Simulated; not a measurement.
**TiO2: deformation potentials from strained cells**

What does a small strain do to the gap and valleys of TiO2? The cell was relaxed beforehand at this level; its volume lies 3.9 % under that of the starting entry.

Calculated with an electronic-structure code; DFT PBEsol, scalar-relativistic, plane waves, PAW; PAW set soft_1.

## (1) Starting point

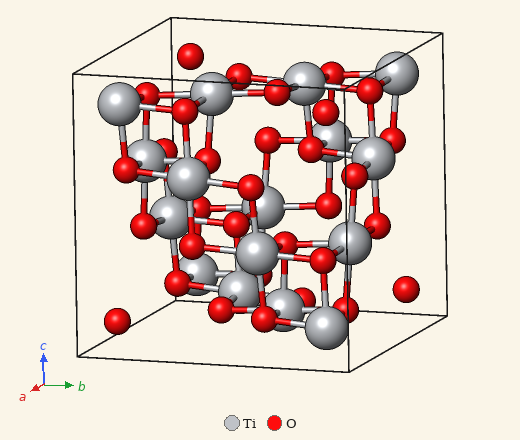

The starting structure, seen slightly off an axis (titanium light grey, oxygen red). This picture shows the conventional cell, with its axes. Bonds to atoms that aren't drawn are left out.

## (2) Tighter thresholds

The runs that follow take small differences, which need a base closer to rest than an ordinary relaxation gives.

input.yaml

```yaml
crystal:
  lattice:
    - [0.0, 4.1636054903, 4.1636054903]
    - [4.1636054903, 0.0, 4.1636054903]
    - [4.1636054903, 4.1636054903, 0.0]
  atoms:
    - { symbol: Ti, position: [0.625, 0.625, 0.125] }
    - { symbol: Ti, position: [0.125, 0.625, 0.625] }
    - { symbol: Ti, position: [0.625, 0.125, 0.625] }
    - { symbol: Ti, position: [0.625, 0.625, 0.625] }
    - { symbol: O, position: [0.3904128631, 0.3904128631, 0.3904128631] }
    - { symbol: O, position: [0.3904128631, 0.8287614108, 0.3904128631] }
    - { symbol: O, position: [0.3904128631, 0.3904128631, 0.8287614108] }
    - { symbol: O, position: [0.8287614108, 0.3904128631, 0.3904128631] }
    - { symbol: O, position: [0.8595871369, 0.8595871369, 0.4212385892] }
    - { symbol: O, position: [0.4212385892, 0.8595871369, 0.8595871369] }
    - { symbol: O, position: [0.8595871369, 0.4212385892, 0.8595871369] }
    - { symbol: O, position: [0.8595871369, 0.8595871369, 0.8595871369] }
kpoints:
  mp_grid: { grid: [6, 6, 6] }
hamiltonian:
  xc: pbesol
  pseudopotentials: { kind: paw, paw: { folder: soft_1 }, xc_functional: pbe }
scf:
  occupations: { method: fixed }
output:
  forces: true
  stress: true
  eigenvalues: true
basis:
  ecutwfc: 600.0
relax:
  adjacent_minimum: "off"
  f_tol: 0.001
  max_steps: 60
  cell: { stress_tol: 0.01 }
```

Started as:

```console
dft run input.yaml --threads 4 --pin off --max-ram 16384MiB --backend cpu --events-out ev --progress --plain --runs-dir out
```

Numbers of over 12 decimals in the logs are rounded to 6 here.

The log of the run:

```text
Engine: dft, aarch64-unknown-linux-gnu
Pseudopotentials: kind: paw
Pseudopotential: Ti, paw, valence charge 12, recommended cutoff 420 eV (normal), soft_1/Ti.paw
Pseudopotential: O, paw, valence charge 6, recommended cutoff 420 eV (normal), soft_1/O.paw
Functional definition: PBEsol
  exchange = pbesol_x
  correlation = pbesol_c
Crystal: 12 atoms, lattice volume = 144.357 Å³
[...]
- { symbol: O, position: [0.390412863075, 0.828761410775, 0.390412863075] }
    - { symbol: O, position: [0.390412863075, 0.390412863075, 0.828761410775] }
    - { symbol: O, position: [0.828761410775, 0.390412863075, 0.390412863075] }
    - { symbol: O, position: [0.859587, 0.859587, 0.421239] }
    - { symbol: O, position: [0.421239, 0.859587, 0.859587136925] }
    - { symbol: O, position: [0.859587, 0.421239, 0.859587136925] }
    - { symbol: O, position: [0.859587, 0.859587, 0.859587] }
[key lines of the parts left out:]
SCF converged after 6 iterations
Free energy (F): -14397.453460 eV
Fermi energy:    5.950487 eV
P = ⅓ Tr σ = -0.0030 GPa (-0.030 kbar)
```

The job ended after 10 s (4 threads of Arm Neoverse V1, shared host; peak memory 0.77 GiB).

Little changed from the start: no atom moved by 0.005 Å and no cell edge by 0.1 %.

Numbers from this step:

| Item | Value |
| --- | --- |
| free energy | -14397.4535 eV |
| pressure | -0.002994 GPa |
| energy per atom | -1199.7878 eV |
| volume per atom | 12.03 Å³/atom |
| VBM k | 0, 0.1667, -0.1667 |
| CBM k | 0, 0, 0 |
| gap on the ground-state mesh | 1.790 eV |
| direct gap on the ground-state mesh | 1.825 eV |

## (3) Curvature at the band edges

The curvature is taken from levels at small steps around each extremum, in 13 directions and at two step lengths.

input.yaml: that of step 2 with these lines changed.

```diff
@@ -24,13 +24,24 @@
 scf:
-  occupations: { method: fixed }
+  occupations: { method: gaussian, width: 0.01 }
+  n_extra_bands: 18
 output:
-  forces: true
-  stress: true
   eigenvalues: true
+  eigenstates:
+    kpoints:
+      - [0.0, 0.0, 0.0]
+      - [0.0, 0.005301267, 0.005301267]
+      - [0.005301267, 0.0, 0.005301267]
+      - [0.005301267, 0.005301267, 0.0]
+      - [0.003748562, 0.003748562, 0.007497124]
+      - [-0.003748562, 0.003748562, 0.0]
+      - [0.003748562, 0.007497124, 0.003748562]
+      - [-0.003748562, 0.0, 0.003748562]
+      [... 98 more points cut here ...]
 basis:
   ecutwfc: 600.0
-relax:
-  adjacent_minimum: "off"
-  f_tol: 0.001
-  max_steps: 60
-  cell: { stress_tol: 0.01 }
+checkpoint:
+  read: start.run
+  write: ck
+  compress: false
+  write_wavefunctions: false
+  write_every: 100000
```

The log of the run:

```text
Warning: checkpoint.read: basis.xc_grid differs: saved 2, current 1 (points along each axis for each point of the dense box; where the key is left out runs that use forces, runs that use the stress, dielectric runs by a finite field, finite-displacement phonons, runs of phonons.displacement_patterns under a GGA or a meta-GGA, phonons by method: dfpt, dielectric runs by the response, runs on support functions, runs on [...]
[...]
--- Band table (eV; the first three rows and the last of 16) ---
  k-point 0: bands = [... 44 lower, 5.0579, 5.9159, 5.9159, 5.9159, 7.7406, 7.7406, 9.3504, 9.3504, ... 14 higher]
  k-point 1: bands = [... 44 lower, 5.1251, 5.6464, 5.9171, 5.9171, 7.9513, 7.9513, 9.3918, 9.3918, ... 14 higher]
  k-point 2: bands = [... 44 lower, 5.1634, 5.2537, 5.9261, 5.9261, 8.3401, 8.3401, 9.4882, 9.4882, ... 14 higher]
  k-point 15: bands = [... 44 lower, 5.3596, 5.3596, 5.5648, 5.5648, 9.0719, 9.0719, 9.2408, 9.2408, ... 14 higher]
[key lines of the parts left out:]
SCF converged after 2 iterations
Free energy (F): -14397.453503 eV
Fermi energy:    6.845596 eV
```

Elapsed: 20 s, on 4 threads; peak memory 1.1 GiB.

Numbers from this step:

```yaml
gap: 1.790 eV
least_direct_gap_at_the_extrema: 1.825 eV
```

Principal masses from central differences at 0.008 and 0.03 1/Å; none where several bands meet, where no mass tensor could be fitted or where the gap at the point is too small for a parabola. Band extrema:

| band | point | k1 | k2 | k3 | valleys in the zone | degeneracy | E - E_VBM (eV) | direct gap there (eV) | m1 (m_e) | m2 (m_e) | m3 (m_e) | DOS mass of one valley (m_e) | conductivity mass (m_e) | non-parabolicity (1/eV) |
| --- | --- | --- | --- | --- | --- | --- | --- | --- | --- | --- | --- | --- | --- | --- |
| conduction | Γ | 0 | 0 | 0 | 1 | 2 | 1.79 | 1.825 | - | - | - | - | - | - |
| valence | Γ-K 0.42 | 0 | 0.1557 | -0.1567 | 12 | 1 | 0 | 2.225 | 0.873 | 3.43 | 9.97 | 3.1 | 1.95 | - |

The refined gap is 1.790 eV, within a few meV of the value on the ground-state mesh.

## (4) Strained cell: uniform, +0.5 %

Uniform scaling of the cell gives the volume potentials and the stiffness against it.

The cell differs from the one that the last finished run ended in (a 5.888 → 5.918 Å, b 5.888 → 5.918 Å, c 5.888 → 5.918 Å).

input.yaml

```yaml
crystal:
  lattice:
    - [0.0, 4.1844235178, 4.1844235178]
    - [4.1844235178, 0.0, 4.1844235178]
    - [4.1844235178, 4.1844235178, 0.0]
  atoms:
    - { symbol: Ti, position: [0.625, 0.625, 0.125] }
    - { symbol: Ti, position: [0.125, 0.625, 0.625] }
    - { symbol: Ti, position: [0.625, 0.125, 0.625] }
    - { symbol: Ti, position: [0.625, 0.625, 0.625] }
    - { symbol: O, position: [0.3904128631, 0.3904128631, 0.3904128631] }
    - { symbol: O, position: [0.3904128631, 0.8287614108, 0.3904128631] }
    - { symbol: O, position: [0.3904128631, 0.3904128631, 0.8287614108] }
    - { symbol: O, position: [0.8287614108, 0.3904128631, 0.3904128631] }
    - { symbol: O, position: [0.8595871369, 0.8595871369, 0.4212385892] }
    - { symbol: O, position: [0.4212385892, 0.8595871369, 0.8595871369] }
    - { symbol: O, position: [0.8595871369, 0.4212385892, 0.8595871369] }
    - { symbol: O, position: [0.8595871369, 0.8595871369, 0.8595871369] }
kpoints:
  mp_grid: { grid: [4, 4, 4] }
hamiltonian:
  xc: pbesol
  pseudopotentials: { kind: paw, paw: { folder: soft_1 }, xc_functional: pbe }
scf:
  occupations: { method: gaussian, width: 0.01 }
  n_extra_bands: 12
output:
  forces: true
  stress: true
  eigenvalues: true
  eigenstates:
    kpoints:
      - [0.0, 0.0, 0.0]
      - [0.0, -0.156740768, 0.155669122]
      - [-0.156740768, 0.0, 0.155669122]
      - [0.0, 0.155669122, -0.156740768]
      - [-0.156740768, 0.155669122, 0.0]
      - [0.155669122, 0.0, -0.156740768]
      - [0.155669122, -0.156740768, 0.0]
  write_potential: true
  volumetric_format: npy
basis:
  ecutwfc: 600.0
relax:
  adjacent_minimum: "off"
  f_tol: 0.002
  max_steps: 30
```

The log of the run:

```text
[...]
- { symbol: O, position: [0.391083, 0.391083, 0.391083] }
    - { symbol: O, position: [0.391083, 0.826750, 0.391083] }
    - { symbol: O, position: [0.391083, 0.391083, 0.826750] }
    - { symbol: O, position: [0.826750, 0.391083, 0.391083] }
    - { symbol: O, position: [0.858917, 0.858917, 0.423250] }
    - { symbol: O, position: [0.423250, 0.858917, 0.858917] }
    - { symbol: O, position: [0.858917, 0.423250, 0.858917] }
    - { symbol: O, position: [0.858917, 0.858917, 0.858917] }
[key lines of the parts left out:]
SCF converged after 2 iterations
Free energy (F): -14397.441418 eV
Fermi energy:    6.654555 eV
P = ⅓ Tr σ = -1.6508 GPa (-16.508 kbar)
```

It took 9.4 s on 4 threads; peak memory 0.71 GiB.

Step by step:

| step | energy less that of the first step (eV) | largest force component (eV/Å) |
| --- | --- | --- |
| 1 | 0.0000 | 0.1262 |
| 2 | -0.0084 | 0.0164 |
| 3 | -0.0085 | 0.0001 |
| 4 | -0.0085 | 0.0001 |

The run keeps the 48 symmetry operations that it works with, so distortions that break them were not tested.

Final coordinates:

```
Ti O
1.0
     0.00000    4.18442    4.18442
     4.18442    0.00000    4.18442
     4.18442    4.18442    0.00000
Ti O
4 8
Cartesian
  3.1383 3.1383 5.2305
  5.2305 3.1383 3.1383
  3.1383 5.2305 3.1383
  5.2305 5.2305 5.2305
  3.2729 3.2729 3.2729
  5.0959 3.2729 5.0959
  5.0959 5.0959 3.2729
  3.2729 5.0959 5.0959
  5.3651 5.3651 7.1881
  7.1881 5.3651 5.3651
  5.3651 7.1881 5.3651
  7.1881 7.1881 7.1881
```

From the run's Fermi level; bands 1 to 48 are filled. Levels at the listed points:

| k1 | k2 | k3 | band 46 (eV) | band 47 (eV) | band 48 (eV) | band 49 (eV) | band 50 (eV) | band 51 (eV) |
| --- | --- | --- | --- | --- | --- | --- | --- | --- |
| 0 | 0 | 0 | -0.9153 | -0.9153 | -0.9153 | 0.8977 | 0.8977 | 2.48 |
| 0 | -0.1567 | 0.1557 | -1.325 | -1.051 | -0.8784 | 1.323 | 1.325 | 2.536 |
| -0.1567 | 0 | 0.1557 | -1.325 | -1.051 | -0.8784 | 1.323 | 1.325 | 2.536 |
| 0 | 0.1557 | -0.1567 | -1.325 | -1.051 | -0.8784 | 1.323 | 1.325 | 2.536 |
| -0.1567 | 0.1557 | 0 | -1.325 | -1.051 | -0.8784 | 1.323 | 1.325 | 2.536 |
| 0.1557 | 0 | -0.1567 | -1.325 | -1.051 | -0.8784 | 1.323 | 1.325 | 2.536 |
| 0.1557 | -0.1567 | 0 | -1.325 | -1.051 | -0.8784 | 1.323 | 1.325 | 2.536 |

The pressure is -1.65 GPa.

First to last step the energy falls by 0.009 eV; the largest move, 0.010 Å, is that of O5 and 7 other atoms alike.

## (5) Strained cell: uniform, -0.5 %

The opposite sign, so that central differences cancel the even orders.

The cell differs from the one that the last finished run ended in (a 5.918 → 5.859 Å, b 5.918 → 5.859 Å, c 5.918 → 5.859 Å).

input.yaml: that of step 4 with these lines changed.

```diff
@@ -2,5 +2,5 @@
   lattice:
-    - [0.0, 4.1844235178, 4.1844235178]
-    - [4.1844235178, 0.0, 4.1844235178]
-    - [4.1844235178, 4.1844235178, 0.0]
+    - [0.0, 4.1427874628, 4.1427874628]
+    - [4.1427874628, 0.0, 4.1427874628]
+    - [4.1427874628, 4.1427874628, 0.0]
   atoms:
```

The log of the run:

```text
[...]
Crystal: 12 atoms, lattice volume = 142.203 Å³
Basis set: ecut = 600 eV, 4693 PW (Γ), exchange–correlation on 96×96×96 points (8 copies of the dense FFT grid, shifted against one another)
Bands: 60, of which v1, the nominal top of the filled ones, is band 48 counted from 1 (47 counted from 0)
Symmetry: 48 space group operations
[...]
- { symbol: O, position: [0.389736, 0.389736, 0.389736] }
    - { symbol: O, position: [0.389736, 0.830793, 0.389736] }
    - { symbol: O, position: [0.389736, 0.389736, 0.830793] }
    - { symbol: O, position: [0.830793, 0.389736, 0.389736] }
    - { symbol: O, position: [0.860264, 0.860264, 0.419207] }
    - { symbol: O, position: [0.419207, 0.860264, 0.860264] }
    - { symbol: O, position: [0.860264, 0.419207, 0.860264] }
    - { symbol: O, position: [0.860264, 0.860264, 0.860264] }
[key lines of the parts left out:]
SCF converged after 4 iterations
Free energy (F): -14397.441102 eV
Fermi energy:    7.019154 eV
P = ⅓ Tr σ = 1.7435 GPa (17.435 kbar)
```

It took 9.6 s on 4 threads; peak memory 0.71 GiB; 36 s of CPU time.

Relaxation path:

| step | energy less that of the first step (eV) | largest force component (eV/Å) |
| --- | --- | --- |
| 1 | 0.0000 | 0.1315 |
| 2 | -0.0086 | 0.0223 |
| 3 | -0.0088 | 0.0000 |
| 4 | -0.0088 | 0.0001 |

The run keeps the 48 symmetry operations that it works with, so distortions that break them were not tested.

Final coordinates:

```
Ti O
1.0
     0.00000    4.14279    4.14279
     4.14279    0.00000    4.14279
     4.14279    4.14279    0.00000
Ti O
4 8
Direct
  0.62500 0.62500 0.12500
  0.12500 0.62500 0.62500
  0.62500 0.12500 0.62500
  0.62500 0.62500 0.62500
  0.38974 0.38974 0.38974
  0.38974 0.83079 0.38974
  0.38974 0.38974 0.83079
  0.83079 0.38974 0.38974
  0.86026 0.86026 0.41921
  0.41921 0.86026 0.86026
  0.86026 0.41921 0.86026
  0.86026 0.86026 0.86026
```

From the run's Fermi level; bands 1 to 48 are filled. Levels at the listed points:

| k1 | k2 | k3 | band 46 (eV) | band 47 (eV) | band 48 (eV) | band 49 (eV) | band 50 (eV) | band 51 (eV) |
| --- | --- | --- | --- | --- | --- | --- | --- | --- |
| 0 | 0 | 0 | -0.9207 | -0.9207 | -0.9207 | 0.9123 | 0.9123 | 2.549 |
| 0 | -0.1567 | 0.1557 | -1.359 | -1.066 | -0.8877 | 1.359 | 1.363 | 2.603 |
| -0.1567 | 0 | 0.1557 | -1.359 | -1.066 | -0.8877 | 1.359 | 1.363 | 2.603 |
| 0 | 0.1557 | -0.1567 | -1.359 | -1.066 | -0.8877 | 1.359 | 1.363 | 2.603 |
| -0.1567 | 0.1557 | 0 | -1.359 | -1.066 | -0.8877 | 1.359 | 1.363 | 2.603 |
| 0.1557 | 0 | -0.1567 | -1.359 | -1.066 | -0.8877 | 1.359 | 1.363 | 2.603 |
| 0.1557 | -0.1567 | 0 | -1.359 | -1.066 | -0.8877 | 1.359 | 1.363 | 2.603 |

The pressure is 1.74 GPa.

First to last step the energy falls by 0.009 eV; the largest move, 0.010 Å, is that of O5 and 7 other atoms alike.

## (6) Strained cell: along z, +0.5 %

A stretch along z lowers the symmetry: it can split degenerate edges and shift valleys on the z axis against those on x and y.

The cell differs from the one that the last finished run ended in (a 5.859 → 5.903 Å, b 5.859 → 5.903 Å, c 5.859 → 5.888 Å).

input.yaml: that of step 5 with these lines changed.

```diff
@@ -2,5 +2,5 @@
   lattice:
-    - [0.0, 4.1427874628, 4.1427874628]
-    - [4.1427874628, 0.0, 4.1427874628]
-    - [4.1427874628, 4.1427874628, 0.0]
+    - [0.0, 4.1636054903, 4.1844235178]
+    - [4.1636054903, 0.0, 4.1844235178]
+    - [4.1636054903, 4.1636054903, 0.0]
   atoms:
```

The log of the run:

```text
[...]
Crystal: 12 atoms, lattice volume = 145.079 Å³
Basis set: ecut = 600 eV, 4909 PW (Γ), exchange–correlation on 96×96×96 points (8 copies of the dense FFT grid, shifted against one another)
Bands: 60, of which v1, the nominal top of the filled ones, is band 48 counted from 1 (47 counted from 0)
Symmetry: 16 space group operations
[...]
- { symbol: O, position: [0.391133, 0.391133, 0.389647] }
    - { symbol: O, position: [0.389647, 0.828086, 0.391133] }
    - { symbol: O, position: [0.391133, 0.391133, 0.828086] }
    - { symbol: O, position: [0.828086, 0.389647, 0.391133] }
    - { symbol: O, position: [0.858867, 0.858867, 0.421914] }
    - { symbol: O, position: [0.421914, 0.860353, 0.858867] }
    - { symbol: O, position: [0.860353, 0.421914, 0.858867] }
    - { symbol: O, position: [0.858867, 0.858867, 0.860353] }
[key lines of the parts left out:]
SCF converged after 5 iterations
Free energy (F): -14397.450707 eV
Fermi energy:    6.773807 eV
P = ⅓ Tr σ = -0.5582 GPa (-5.582 kbar)
```

The job ended after 15 s (4 threads; peak memory 0.74 GiB; 57 s of CPU time).

Relaxation path:

| step | energy less that of the first step (eV) | largest force component (eV/Å) |
| --- | --- | --- |
| 1 | 0.0000 | 0.0956 |
| 2 | -0.0018 | 0.0365 |
| 3 | -0.0023 | 0.0047 |
| 4 | -0.0023 | 0.0001 |

The run keeps the 16 symmetry operations that it works with, so distortions that break them were not tested.

Final coordinates:

```
Ti O
1.0
     0.00000    4.16361    4.18442
     4.16361    0.00000    4.18442
     4.16361    4.16361    0.00000
Ti O
4 8
Direct
  0.62500 0.62500 0.12500
  0.12500 0.62500 0.62500
  0.62500 0.12500 0.62500
  0.62500 0.62500 0.62500
  0.39113 0.39113 0.38965
  0.38965 0.82809 0.39113
  0.39113 0.39113 0.82809
  0.82809 0.38965 0.39113
  0.85887 0.85887 0.42191
  0.42191 0.86035 0.85887
  0.86035 0.42191 0.85887
  0.85887 0.85887 0.86035
```

From the run's Fermi level; bands 1 to 48 are filled. Levels at the listed points:

| k1 | k2 | k3 | band 46 (eV) | band 47 (eV) | band 48 (eV) | band 49 (eV) | band 50 (eV) | band 51 (eV) |
| --- | --- | --- | --- | --- | --- | --- | --- | --- |
| 0 | 0 | 0 | -0.9181 | -0.9165 | -0.9165 | 0.8968 | 0.9105 | 2.503 |
| 0 | -0.1567 | 0.1557 | -1.333 | -1.056 | -0.8827 | 1.333 | 1.341 | 2.559 |
| -0.1567 | 0 | 0.1557 | -1.333 | -1.056 | -0.8827 | 1.333 | 1.341 | 2.559 |
| 0 | 0.1557 | -0.1567 | -1.333 | -1.056 | -0.8827 | 1.333 | 1.341 | 2.559 |
| -0.1567 | 0.1557 | 0 | -1.341 | -1.057 | -0.8784 | 1.331 | 1.345 | 2.56 |
| 0.1557 | 0 | -0.1567 | -1.333 | -1.056 | -0.8827 | 1.333 | 1.341 | 2.559 |
| 0.1557 | -0.1567 | 0 | -1.341 | -1.057 | -0.8784 | 1.331 | 1.345 | 2.56 |

First to last step the energy falls by 0.002 eV; the largest move, 0.006 Å, is that of O9 and 7 other atoms alike.

[end of part 1 of 2]

[Launcher and loader lines and one remark on files are left out of these logs.]

[Logs are printed without paths, hosts, clocks, repeated set-up lines and the standing remarks that a program may print on its own settings, such as how far it seeks lower states.]

[Hosts, paths, dates, database ids (printed as entryN), source tags and the programs' standing remarks are cut or masked in the printed files.]
